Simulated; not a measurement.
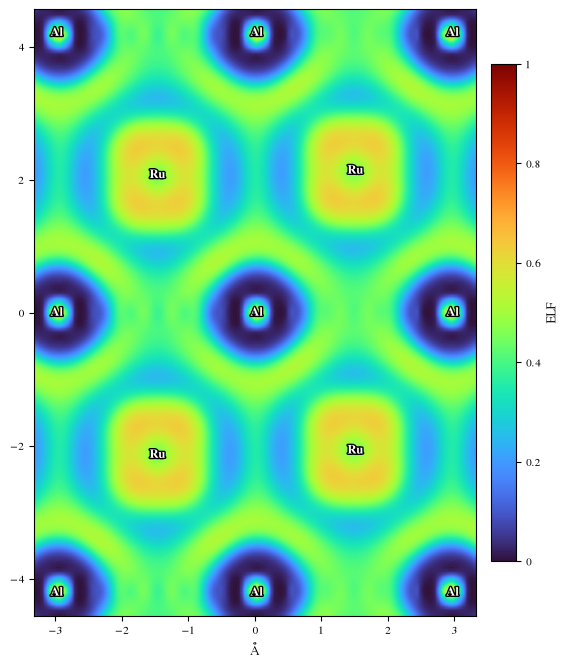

Figure. AlRu. ELF on the (101̄) plane of the conventional cell.

Space group Pmm2; a point of a scan over the structure, not its minimum; not relaxed (largest force 0.5 eV/Å); computed without spin polarisation; PAW files of the earlier set (soft_1).

Method: DFT PBEsol, scalar-relativistic, plane waves, PAW.

In a PAW calculation such maps are meaningful between the atoms, not at the nuclei.

Describe what can be read from this map.

Answer. The plane passes through Al and Ru nuclei. Al–Ru (2.54 Å): the ELF is about 0.40 at the midpoint. Al–Ru (2.60 Å): the ELF is about 0.35 at the midpoint. The features right at Ru lie inside the PAW spheres, where the map follows smoothed inner orbitals and isn't to be read closely.

The PBEsol single point behind this (4 atoms in its input) took 60 s on 2 threads of Arm Neoverse N1, with a peak memory of 0.67 GiB. The host was shared with other jobs. The program was a development build.
